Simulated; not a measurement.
# BP (F-43m): Li_i (void), q = 0

One charge state (0) of a interstitial in BP (F-43m), run in a cell of 54 host atoms with 1 Li put in.

Method: plane-wave PAW DFT, r2SCAN; relaxation and single points of a defect supercell.

### 1. Set-up

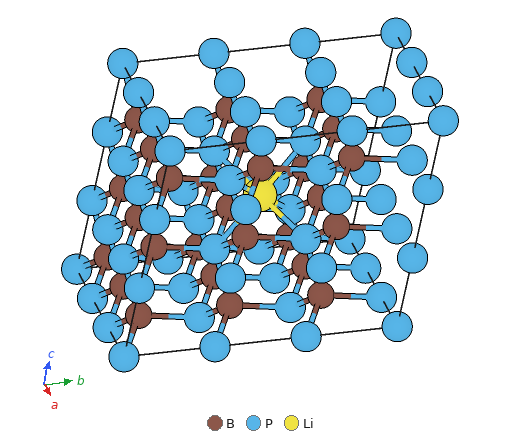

Start, viewed slightly off an axis; boron brown, phosphorus blue, lithium yellow. Bonds to atoms that aren't drawn are left out. Some periodic images of atoms are drawn too.

The cell holds 55 atoms: 27 B, 27 P and 1 Li. Its edges and angles: a = 9.623 Å, b = 9.623 Å, c = 9.623 Å, α = 60.0°, β = 60.0°, γ = 60.0°. It derives from BP (space group F-43m). Nearest the centre at fractional (0.750, 0.083, 0.750): Li55 at 0.00 Å, B41 at 1.96 Å, B5 at 1.96 Å, B37 at 1.96 Å, B47 at 1.96 Å, P52 at 2.27 Å, P36 at 2.27 Å, P54 at 2.27 Å.

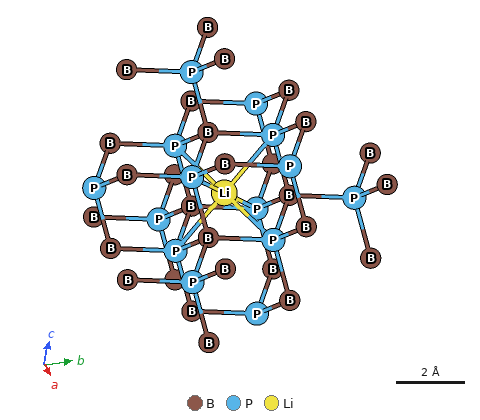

The atoms within 5 Å of the centre.

Coordinates:

```xyz
55
Lattice="0.0000 6.8046 6.8046 6.8046 0.0000 6.8046 6.8046 6.8046 0.0000" Properties=species:S:1:pos:R:3 pbc="T T T"
B     0.0000    0.0000    0.0000
P     3.4023    3.4023    3.4023
B     2.2682    2.2682    0.0000
P     5.6705    5.6705    3.4023
B     4.5364    4.5364    0.0000
P     7.9386    7.9386    3.4023
B     2.2682    0.0000    2.2682
P     5.6705    3.4023    5.6705
B     4.5364    2.2682    2.2682
P     7.9386    5.6705    5.6705
B     6.8046    4.5364    2.2682
P    10.2068    7.9386    5.6705
B     4.5364    0.0000    4.5364
P     7.9386    3.4023    7.9386
B     6.8046    2.2682    4.5364
P    10.2068    5.6705    7.9386
B     9.0727    4.5364    4.5364
P    12.4750    7.9386    7.9386
B     0.0000    2.2682    2.2682
P     3.4023    5.6705    5.6705
B     2.2682    4.5364    2.2682
P     5.6705    7.9386    5.6705
B     4.5364    6.8046    2.2682
P     7.9386   10.2068    5.6705
B     2.2682    2.2682    4.5364
P     5.6705    5.6705    7.9386
B     4.5364    4.5364    4.5364
P     7.9386    7.9386    7.9386
B     6.8046    6.8046    4.5364
P    10.2068   10.2068    7.9386
B     4.5364    2.2682    6.8046
P     7.9386    5.6705   10.2068
B     6.8046    4.5364    6.8046
P    10.2068    7.9386   10.2068
B     9.0727    6.8046    6.8046
P    12.4750   10.2068   10.2068
B     0.0000    4.5364    4.5364
P     3.4023    7.9386    7.9386
B     2.2682    6.8046    4.5364
P     5.6705   10.2068    7.9386
B     4.5364    9.0727    4.5364
P     7.9386   12.4750    7.9386
B     2.2682    4.5364    6.8046
P     5.6705    7.9386   10.2068
B     4.5364    6.8046    6.8046
P     7.9386   10.2068   10.2068
B     6.8046    9.0727    6.8046
P    10.2068   12.4750   10.2068
B     4.5364    4.5364    9.0727
P     7.9386    7.9386   12.4750
B     6.8046    6.8046    9.0727
P    10.2068   10.2068   12.4750
B     9.0727    9.0727    9.0727
P    12.4750   12.4750   12.4750
Li    5.6705   10.2068    5.6705
```

Screening for the image-charge correction: ε∞ = 9.31, ε0 = 9.42, computed on the host (DFPT, PBEsol, on the r2SCAN cell), and a cell off the functional's own equilibrium shifts the ionic part.

The cell's shortest repeat is 9.6 Å.

The run is spin-polarised, with the moment locked to 1 μB.

### 2. Relaxing the atoms, r2SCAN

Random displacements of about 0.05 Å break the site symmetry at the start, so that the relaxation can reach a distorted minimum if there is one. Forces are taken on a 2×2×2 shifted mesh. The electron count is odd, so at least one spin is unpaired; this run locks the moment at 1 μB.

q0_M1.relax/input.yaml reads:

```yaml
crystal:
  lattice:
    - [0.0, 2.26818541, 2.26818541]
    - [2.26818541, 0.0, 2.26818541]
    - [2.26818541, 2.26818541, 0.0]
  atoms:
    - { symbol: B, position: [0.0, 0.0, 0.0] }
    - { symbol: P, position: [0.75, 0.75, 0.75] }
  supercell: [3, 3, 3]
  defects: [{ interstitial: { symbol: Li, position: [0.75, 0.083333, 0.75] } }]
basis:
  ecutwfc: 500
  xc_grid: 2
hamiltonian:
  xc: r2scan
  pseudopotentials: { kind: paw, paw: { folder: soft_1 } }
kpoints:
  mp_grid: { grid: [2, 2, 2], shift: [0.5, 0.5, 0.5] }
magnetization:
  spin_polarized: true
  initial_magnetization: 1
  spin_locking: { lock_magnetization: hard }
scf:
  occupations: { method: fixed }
  max_iter: 100
output:
  forces: true
  charged_corrections: { epsilon: 9.31, static_epsilon: 9.42 }
relax:
  f_tol: 0.02
  max_steps: 80
  random_displacement: { amplitude: 0.05, seed: 1716 }
checkpoint:
  write: "../q0_M1.relax.run"
  compress: false
  write_wavefunctions: true
  write_every: 100000
```

Command:

```console
> dft run input.yaml --threads 4 --pin off --max-ram 7536MiB --backend cpu --events-out ev --progress --plain --runs-dir out
```

Numbers of over 12 decimals in the logs are rounded to 6 here.

What it wrote:

```text
[... repeated set-up lines and file paths are left out, and long positions are rounded to six places ...]
Warning: This run holds its total moment fixed (magnetization.spin_locking.lock_magnetization: hard) and mixes its density by anderson or broyden (scf.mixing.algorithm, typed or taken by auto). [...]
Engine: dft, aarch64-unknown-linux-gnu
Pseudopotentials: kind: paw
Pseudopotential: B, paw, valence charge 3, recommended cutoff 500 eV (meta_gga), soft_1/B.paw
Pseudopotential: P, paw, valence charge 5, recommended cutoff 500 eV (meta_gga), soft_1/P.paw
Pseudopotential: Li, paw, valence charge 3, recommended cutoff 500 eV (meta_gga), soft_1/Li.paw
Functional definition: r2SCAN
  parameter k0 = 0.174
  parameter k1 = 0.065
  parameter a1 = 4.9479
  exchange = r2scan_x(k0 = k0, k1 = k1, a1 = a1)
  correlation = r2scan_c
Crystal: 55 atoms, lattice volume = 630.129 Å³
Basis set: ecut = 500 eV, 16049 PW (Γ), exchange–correlation on 144×144×144 points (8 copies of the dense FFT grid, shifted against one another)
Bands: 165, of which v1, the nominal top of the filled ones, is band 110 counted from 1 (109 counted from 0)
Symmetry: 1 space group operations
k-points: 4 of 8 (time reversal used)
Non-local potential: B, projectors of the file, l = 0: 2, l = 1: 2, l = 2: 1
Non-local potential: P, projectors of the file, l = 0: 2, l = 1: 2, l = 2: 1
Non-local potential: Li, projectors of the file, l = 0: 3, l = 1: 2, l = 2: 1
PAW form: soft (Blöchl's): semilocal exchange-correlation on the pseudo side does not see the compensation charge
PAW frozen core: B, regenerated for the run's functional (the file was generated under x = pbe(κ = 0.804, μ = 0.219515), c = pbe(β = 0.066725))
PAW frozen core: P, regenerated for the run's functional (the file was generated under x = pbe(κ = 0.804, μ = 0.219515), c = pbe(β = 0.066725))
PAW one-centre angular grid: B, 302 points (default); XC on 223 of its mesh's 2233 points in the sphere
PAW one-centre angular grid: P, 302 points (default); XC on 160 Gauss nodes
PAW one-centre angular grid: Li, 302 points (default); XC on 295 of its mesh's 2161 points in the sphere
Initial density: superposition of atomic densities (chi_scale 0.1, normalization cell, long waves kept (reshape's long-wave potential 0.07 eV rms))
Starting moments: Σ|m| = 1 μB on 55 of 55 sites
Initial wavefunctions: pseudopotential atomic-orbital guess
Functional: x = r2scan, c = r2scan; τ floored in thin density (d = 2e-4 eV/Å³)
SCF iter   1: F=—  HF=-24963.273886 eV  |F-HF|=—  |Δ(HF+E_count)|=         —  Δρ=4.32e-2 (↑4.27e-2 ↓4.32e-2)  dr2=5.48e1  dr2_τ=1.45e0  dr2_m=3.62e-3  M=1.000 μB ∫|m|=1.000 μB  β_m=1.20  ethr=3.10e-3  ⟨swp⟩=6.2  Hψ=4680  notcnv=0  defer=410
preconditioner: auto → Resta (q_TF=auto, 2.288 Å⁻¹)  ε∞=4.5  [insulator: Δε(μ)=0.020 eV  Ē_g=11.726 eV  n_scr=136 (ndim 8)  ℏωp=21.8 eV  f_vac=0.000  ε∞_Penn≈4.5]
spin=Collinear: Resta preconditioning applied to the charge; magnetization (m = ρ↑ − ρ↓) channel mixes plain (no charge-response kernel on spin).
SCF iter   2: F=—  HF=-24955.883810 eV  |F-HF|=—  |Δ(HF+E_count)|=    7.39e0  Δρ=2.97e-2 (↑2.96e-2 ↓2.97e-2)  dr2=2.44e1  dr2_τ=4.78e-2  dr2_m=2.14e-4  M=1.000 μB ∫|m|=1.008 μB  β_m=1.20  ethr=3.10e-3  ⟨swp⟩=2.8  Hψ=2159  notcnv=0  defer=418  κ⁻¹=1.0e0(r=1)
SCF iter   3: F=—  HF=-24952.074412 eV  |F-HF|=—  |Δ(HF+E_count)|=    3.81e0  Δρ=1.04e-2 (↑1.04e-2 ↓1.03e-2)  dr2=2.51e0  dr2_τ=1.01e-2  dr2_m=3.18e-4  M=1.000 μB ∫|m|=1.019 μB  β_m=1.20  ethr=3.10e-3  ⟨swp⟩=3.9  Hψ=1931  notcnv=0  defer=410  κ⁻¹=5.7e-2(r=2)
SCF iter   4: F=—  HF=-24951.986160 eV  |F-HF|=—  |Δ(HF+E_count)|=   8.83e-2  Δρ=5.49e-3 (↑5.49e-3 ↓5.49e-3)  dr2=8.02e-1  dr2_τ=2.39e-3  dr2_m=3.04e-5  M=1.000 μB ∫|m|=1.018 μB  β_m=1.20  ethr=1.15e-3  ⟨swp⟩=2.9  Hψ=1638  notcnv=0  defer=418  κ⁻¹=6.4e-3(r=3)
SCF iter   5: F=—  HF=-24951.949886 eV  |F-HF|=—  |Δ(HF+E_count)|=   3.63e-2  Δρ=9.92e-4 (↑9.82e-4 ↓9.92e-4)  dr2=2.20e-2  dr2_τ=4.94e-4  dr2_m=1.11e-4  M=1.000 μB ∫|m|=1.018 μB  β_m=1.20  ethr=3.66e-4  ⟨swp⟩=3.6  Hψ=1878  notcnv=0  defer=425  κ⁻¹=1.8e-4(r=4)
SCF iter   6: F=—  HF=-24951.951315 eV  |F-HF|=—  |Δ(HF+E_count)|=   1.43e-3  Δρ=7.92e-4 (↑7.83e-4 ↓7.92e-4)  dr2=1.01e-2  dr2_τ=2.23e-4  dr2_m=4.76e-6  M=1.000 μB ∫|m|=1.016 μB  β_m=1.20  ethr=1.01e-5  ⟨swp⟩=3.0  Hψ=1595  notcnv=0  defer=428  κ⁻¹=8.0e-5(r=5)
SCF iter   7: F=—  HF=-24951.955539 eV  |F-HF|=—  |Δ(HF+E_count)|=   4.22e-3  Δρ=2.35e-4 (↑2.35e-4 ↓2.08e-4)  dr2=9.29e-4  dr2_τ=1.22e-5  dr2_m=1.88e-5  M=1.000 μB ∫|m|=1.015 μB  β_m=1.20  ethr=4.60e-6  ⟨swp⟩=3.5  Hψ=1913  notcnv=0  defer=428  κ⁻¹=7.4e-6(r=6)
SCF iter   8: F=—  HF=-24951.955529 eV  |F-HF|=—  |Δ(HF+E_count)|=   1.01e-5  Δρ=1.55e-4 (↑1.55e-4 ↓1.52e-4)  dr2=4.06e-4  dr2_τ=4.18e-6  dr2_m=2.37e-6  M=1.000 μB ∫|m|=1.015 μB  β_m=1.20  ethr=4.24e-7  ⟨swp⟩=1.9  Hψ=1297  notcnv=0  defer=428  κ⁻¹=4.2e-6(r=7)
SCF iter   9: F=—  HF=-24951.955711 eV  |F-HF|=—  |Δ(HF+E_count)|=   1.82e-4  Δρ=2.75e-5 (↑2.39e-5 ↓2.75e-5)  dr2=9.00e-6  dr2_τ=2.23e-7  dr2_m=7.93e-7  M=1.000 μB ∫|m|=1.015 μB  β_m=1.20  ethr=1.85e-7  ⟨swp⟩=2.4  Hψ=1795  notcnv=0  defer=428  κ⁻¹=4.7e-7(r=8)
SCF iter  10: F=—  HF=-24951.955717 eV  |F-HF|=—  |Δ(HF+E_count)|=   5.98e-6  Δρ=1.16e-5 (↑1.16e-5 ↓1.13e-5)  dr2=2.96e-6  dr2_τ=1.46e-7  dr2_m=3.47e-8  M=1.000 μB ∫|m|=1.015 μB  β_m=1.20  ethr=4.11e-9  ⟨swp⟩=4.5  Hψ=3410  notcnv=0  κ⁻¹=8.3e-8(r=8)
SCF iter  11: F=-24951.955714 eV  HF=-24951.955714 eV  |F-HF|=3.80e-7  |Δ(HF+E_count)|=   2.71e-6  Δρ=4.45e-6 (↑4.19e-6 ↓4.45e-6)  dr2=3.04e-7  dr2_τ=3.31e-8  dr2_m=9.18e-9  M=1.000 μB ∫|m|=1.015 μB  ethr=1.35e-9  ⟨swp⟩=3.5  Hψ=2959  notcnv=0
SCF 1 converged in 11 iterations: F = -24951.955714 eV  dr2 = 3.04e-7
  greatest PAW one-centre occupation: 0.999 electrons in one spin orbital (limit 2), on the Li atom at site 54 (counted from 0), in its partial waves of l = 0
relax step   1: F+E_penalty+E_count = -24951.95571401 eV  Δ(F+E_penalty+E_count) = +0.000e0 eV  max|allowed force component| = 2.724e0 eV/Å  Δτ_max = 0.0000 Å  (11 SCF iters, dr2 threshold 1.00e-5 eV, accepted)
[... the SCF cycles and remarks between the steps are left out from here to the last step ...]
relax step   2: F+E_penalty+E_count = -24953.31122888 eV  Δ(F+E_penalty+E_count) = -1.356e0 eV  max|allowed force component| = 1.335e0 eV/Å  Δτ_max = 0.0659 Å  (7 SCF iters, dr2 threshold 1.00e-4 eV, accepted)
relax step   3: F+E_penalty+E_count = -24953.71458735 eV  Δ(F+E_penalty+E_count) = -4.034e-1 eV  max|allowed force component| = 6.417e-2 eV/Å  Δτ_max = 0.0455 Å  (6 SCF iters, dr2 threshold 1.00e-4 eV, accepted)
relax step   4: F+E_penalty+E_count = -24953.71547751 eV  Δ(F+E_penalty+E_count) = -8.902e-4 eV  max|allowed force component| = 1.532e-2 eV/Å  Δτ_max = 0.0026 Å  (8 SCF iters, accepted)
relax step   5: F+E_penalty+E_count = -24953.71560821 eV  Δ(F+E_penalty+E_count) = -1.307e-4 eV  max|allowed force component| = 1.298e-2 eV/Å  Δτ_max = 0.0009 Å  (8 SCF iters, accepted)
SCF iter   1: F=—  HF=-24953.715742 eV  |F-HF|=—  |Δ(HF+E_count)|=         —  Δρ=1.08e-4 (↑1.08e-4 ↓7.69e-5)  dr2=1.96e-4  dr2_τ=1.81e-5  dr2_m=1.19e-5  M=1.000 μB ∫|m|=1.012 μB  β_m=1.20  ethr=9.90e-7  ⟨swp⟩=4.9  Hψ=2614  notcnv=0  defer=428
SCF iter   2: F=—  HF=-24953.715849 eV  |F-HF|=—  |Δ(HF+E_count)|=   1.07e-4  Δρ=7.70e-5 (↑7.70e-5 ↓5.81e-5)  dr2=1.24e-4  dr2_τ=1.43e-7  dr2_m=2.11e-6  M=1.000 μB ∫|m|=1.012 μB  β_m=1.20  ethr=8.95e-8  ⟨swp⟩=2.0  Hψ=2192  notcnv=0  defer=428  κ⁻¹=1.0e0(r=1)
SCF iter   3: F=—  HF=-24953.715840 eV  |F-HF|=—  |Δ(HF+E_count)|=   9.30e-6  Δρ=3.90e-5 (↑3.72e-5 ↓3.90e-5)  dr2=4.02e-5  dr2_τ=4.96e-8  dr2_m=4.80e-8  M=1.000 μB ∫|m|=1.013 μB  β_m=1.20  ethr=5.64e-8  ⟨swp⟩=2.0  Hψ=1806  notcnv=0  defer=427  κ⁻¹=2.1e-1(r=2)
SCF iter   4: F=—  HF=-24953.715637 eV  |F-HF|=—  |Δ(HF+E_count)|=   2.02e-4  Δρ=2.03e-5 (↑9.26e-6 ↓2.03e-5)  dr2=4.89e-6  dr2_τ=1.65e-8  dr2_m=3.33e-7  M=1.000 μB ∫|m|=1.013 μB  β_m=1.20  ethr=1.84e-8  ⟨swp⟩=2.0  Hψ=1651  notcnv=0  defer=426  κ⁻¹=2.7e-2(r=3)
SCF iter   5: F=—  HF=-24953.715641 eV  |F-HF|=—  |Δ(HF+E_count)|=   3.48e-6  Δρ=6.22e-6 (↑6.22e-6 ↓4.75e-6)  dr2=5.22e-7  dr2_τ=1.83e-9  dr2_m=3.36e-8  M=1.000 μB ∫|m|=1.012 μB  β_m=1.20  ethr=2.23e-9  ⟨swp⟩=2.1  Hψ=1807  notcnv=0  defer=426  κ⁻¹=1.8e-3(r=4)
SCF iter   6: F=—  HF=-24953.715641 eV  |F-HF|=—  |Δ(HF+E_count)|=   3.64e-7  Δρ=2.92e-6 (↑2.92e-6 ↓2.74e-6)  dr2=1.38e-7  dr2_τ=5.88e-10  dr2_m=8.65e-9  M=1.000 μB ∫|m|=1.012 μB  β_m=1.20  ethr=2.38e-10  ⟨swp⟩=2.4  Hψ=1809  notcnv=0  defer=426  κ⁻¹=1.0e-3(r=5)
SCF iter   7: F=—  HF=-24953.715641 eV  |F-HF|=—  |Δ(HF+E_count)|=   1.18e-7  Δρ=1.17e-6 (↑1.17e-6 ↓1.03e-6)  dr2=2.24e-8  dr2_τ=1.16e-10  dr2_m=2.01e-9  M=1.000 μB ∫|m|=1.012 μB  β_m=1.20  ethr=4.57e-11  ⟨swp⟩=4.5  Hψ=3730  notcnv=0  κ⁻¹=2.2e-4(r=6)
SCF iter   8: F=-24953.715641 eV  HF=-24953.715641 eV  |F-HF|=8.37e-10  |Δ(HF+E_count)|=   1.98e-8  Δρ=5.41e-7 (↑4.89e-7 ↓5.41e-7)  dr2=6.56e-9  dr2_τ=2.56e-11  dr2_m=1.19e-10  M=1.000 μB ∫|m|=1.012 μB  ethr=1.02e-11  ⟨swp⟩=3.9  Hψ=3153  notcnv=0
SCF 6 converged in 8 iterations: F = -24953.715641 eV  dr2 = 6.56e-9
relax step   6: F+E_penalty+E_count = -24953.71564142 eV  Δ(F+E_penalty+E_count) = -3.321e-5 eV  max|allowed force component| = 1.849e-2 eV/Å  Δτ_max = 0.0023 Å  (8 SCF iters, accepted)
NSCF: frozen V_eff on 4 k-points
the band table was solved once a step of the walk had ended and its energy, with any forces and stress, was formed, with the checks that follow a solve (7873 applications of the Hamiltonian). They found nothing against the state; [...]
iter 1 solved again at ethr=2.99e-12 eV; its pass at ethr=3.10e-3 eV (dr2=6.55e-9 eV) is discarded
SCF iter   1: F=—  HF=-24953.715641 eV  |F-HF|=—  |Δ(HF+E_count)|=         —  Δρ=5.41e-7 (↑4.88e-7 ↓5.41e-7)  dr2=6.55e-9  dr2_τ=2.55e-11  dr2_m=1.21e-10  M=1.000 μB ∫|m|=1.012 μB  β_m=1.20  ethr=2.99e-12  ⟨swp⟩=1.0  Hψ=3672  notcnv=0
SCF iter   2: F=-24953.715641 eV  HF=-24953.715641 eV  |F-HF|=2.40e-10  |Δ(HF+E_count)|=  2.11e-10  Δρ=3.87e-7 (↑3.87e-7 ↓3.72e-7)  dr2=3.75e-9  dr2_τ=1.32e-11  dr2_m=1.57e-11  M=1.000 μB ∫|m|=1.012 μB  ethr=2.99e-12  ⟨swp⟩=2.4  Hψ=2223  notcnv=0
SCF 7 converged in 2 iterations: F = -24953.715641 eV  dr2 = 3.75e-9
NSCF: frozen V_eff on 4 k-points
the band table was solved once a step of the walk had ended and its energy, with any forces and stress, was formed, with the checks that follow a solve (4855 applications of the Hamiltonian). They found nothing against the state; [...]
SCF converged after 2 iterations
Stability not checked: this state was not tested for a lower state beside it, because the mixer in use, unlike msr1, does not test its closes by its own steps (another_mixer; see scf.mixing.algorithm and scf.lower_state_search)
Magnetization: 1.0000 μB (110.0000 up, 109.0000 down)
Absolute magnetization: 1.0135 μB (∫|ρ↑−ρ↓|, with the PAW one-centre terms)
Spin contamination: 0.0003 ħ² per cell (⟨S²⟩ above its minimum at these occupations)
Per-site moments (μB) at R_I (Å): [(0.00548543, 0.805723), (0.00447934, 0.807200), (0.00657549, 0.804710), [... 52 left out ...]
Free energy (F): -24953.715641 eV
Harris-Foulkes:  -24953.715641 eV  (|F-HF|=2.40e-10)
Internal energy: -24953.715641 eV  (E = F + TS)
E sigma→0 (E₀):  -24953.715641 eV
Fermi energy:    11.020211 (↑ 11.021838, ↓ 9.064485) eV
--- Per-component energies (eV) ---
  E_band       = 459.420256
  E_kinetic    = 3287.936206
  E_local      = -1734.336158  (includes V_loc(G=0)·N_el)
  E_nonlocal   = 1030.902636
  E_hartree    = 500.385040
  E_xc         = -2754.457758
  E_vxc        = -2962.546018  (∫ρ·V_xc dr)
  E_paw        = -17457.305052  (= ΣΔE_a)
  E_vpaw       = -297.769679  (= ΣTr[D̂ρ^β])
  E_aug_tail   = 0.000148  (compensation charges beyond the density's cutoff)
  E_vtau       = 134.463057  (kinetic-family band-sum trace: ∫τ·v_τ [+ j·A + Jᵃ·Aᵃ] dr)
  E_ewald      = -7823.890022
  E_core_change = -2.950681  (= ΣΔE_core)
  E_smearing   = -0.000000  (= −TS)
  E_closure    = -0.000000  (closes the sum)
  Σ components = -24953.715641   (vs F -24953.715641, Δ=0.00e0)
--- Forces (eV/Å), atoms counted from 1 ---
  atom   1  B      0.00395529     0.00174679    -0.00309806
  atom   2  P     -0.01027185     0.00082010     0.00946660
  [... 2 atoms left out ...]
  atom   5  B      0.00881132     0.01270065    -0.01353780
  [... 16 atoms left out ...]
  atom  22  P     -0.00060648     0.00023374    -0.00568925
  [... 1 atom left out ...]
  atom  24  P     -0.00016579     0.01813517    -0.01296964
  [... 11 atoms left out ...]
  atom  36  P     -0.00602969     0.01145630    -0.00258074
  atom  37  B      0.01387640    -0.01030749    -0.00374382
  [... 3 atoms left out ...]
  atom  41  B      0.00660936    -0.01524256     0.00508038
  [... 5 atoms left out ...]
  atom  47  B     -0.01045434    -0.00609031     0.00751508
  [... 4 atoms left out ...]
  atom  52  P     -0.00170586    -0.00379356     0.00808634
  [... 1 atom left out ...]
  atom  54  P     -0.01847917     0.00397844     0.01629951
  atom  55  Li    -0.00284540     0.00349692     0.00281793
  max |Σ_I F_I| component: 1.78e-3 eV/Å
--- Band table (eV; the first three rows and the last of 8) ---
  k-point 0 ↑: bands = ["-38.3427", "-6.8678", "-5.8456", "-5.2068", [... 157 left out ...] "15.7457", "15.7746", "16.8160", "16.8259"]
  k-point 1 ↑: bands = ["-38.3427", "-6.5209", "-6.1786", "-5.8346", [... 157 left out ...] "15.7834", "15.8604", "15.9021", "15.9354"]
  [... further k-points left out ...]
--- Relaxed structure (6 steps of the walk, 6 accepted, 0 SCFs on fresh bases) ---
  F+E_penalty+E_count = -24953.71564142 eV   max|allowed force component| = 1.849e-2 eV/Å
  atoms:
    - { symbol: B, position: [0.000533, 0.000589, 0.000510] }
    - { symbol: P, position: [0.249549, 0.249941, 0.250215] }
    [... 2 atoms left out ...]
    - { symbol: B, position: [0.006071, -0.001755, 0.664251] }
    [... 16 atoms left out ...]
    - { symbol: P, position: [0.579512, 0.253459, 0.579428] }
    [... 1 atom left out ...]
    - { symbol: P, position: [0.579160, 0.254090, 0.919873] }
    [... 11 atoms left out ...]
    - { symbol: P, position: [0.579197, 0.913132, 0.920037] }
    - { symbol: B, position: [0.664669, -0.002240, 0.006212] }
    [... 3 atoms left out ...]
    - { symbol: B, position: [0.664442, -0.002175, 0.664634] }
    [... 5 atoms left out ...]
    - { symbol: B, position: [0.664194, 0.339643, 0.664860] }
    [... 4 atoms left out ...]
    - { symbol: P, position: [0.919838, 0.912793, 0.579718] }
    [... 1 atom left out ...]
    - { symbol: P, position: [0.919662, 0.912793, 0.920638] }
    - { symbol: Li, position: [0.749710, 0.083412, 0.749964] }
```

Wall time 7.1 min (4 threads of Arm Neoverse V1, shared host); peak memory 3.6 GiB; 28 min of CPU time.

(Part 1 of 2 ends here.)

[Logs are printed without paths, hosts, clocks, repeated set-up lines and the standing remarks that a program may print on its own settings, such as how far it seeks lower states.]

[Hosts, paths, dates, database ids (printed as entryN), source tags and the programs' standing remarks are cut or masked in the printed files.]

[A defect's name tells the site on which it was built; relaxed atoms can leave that site.]

[For some hosts the program warned that the k-mesh of the response run may be too coarse for force constants and the static dielectric constant; such warnings are not shown here.]
